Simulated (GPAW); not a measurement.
# The S K absorption edge of TaS₂ in polarised light

TaS₂, trigonal, space group R3̄m (No. 166); a = 3.320 Å and c = 18.290 Å. The absorbing S atom has three Ta at 2.45 Å as nearest neighbours. The S K edge was computed with LDA in GPAW, from dipole transitions into the empty bands. One of the 12 atoms of the repeated cell carries a core hole, and the excited electron sits in the lowest empty state. Each line is drawn as a Gaussian of 0.9 eV full width that widens to 3.5 eV at 25 eV.

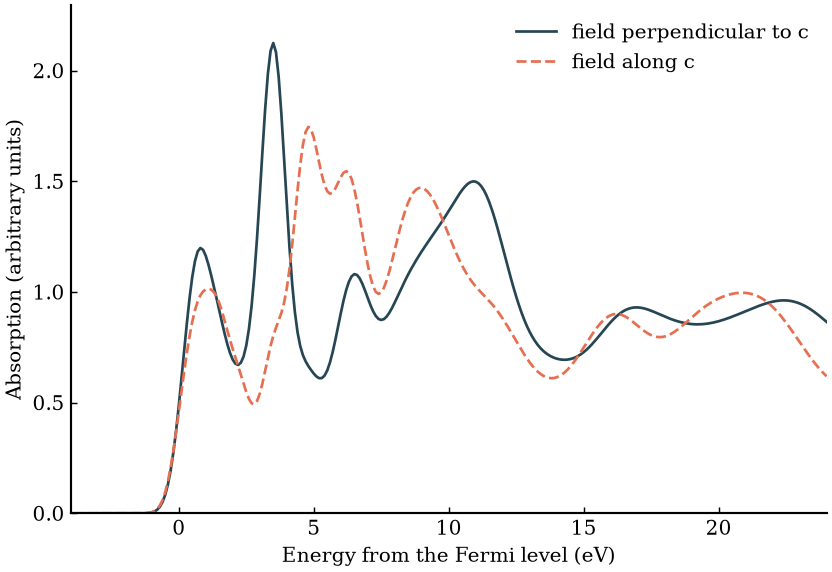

The highest maximum belongs to the field perpendicular to c, at 3.5 eV; the curve for the field along c peaks at 4.8 eV with 82 % of that height. The 1s level is round, so the dependence on direction comes from the empty p states alone. The curves are means over the equivalent atoms of the cell. With holes 6.6 Å apart the shape may not be converged with the size of the cell. This is not the usual form of TaS₂, which has the space group P6₃/mmc.

Wall times of the underlying runs (GPAW, LDA, TaS2, cutoff 430 eV), all on 4 MPI ranks of Arm Neoverse V2, shared host:

| run | atoms | k-mesh | spectrum's k-mesh | empty bands | core hole | wall time |
| --- | --- | --- | --- | --- | --- | --- |
| SCF | 3 | 9×9×9 | – | – | – | 39 s |
| core-level spectrum | 12 | 5×5×5 | 6×6×6 | 161 | XCH | 11 min |
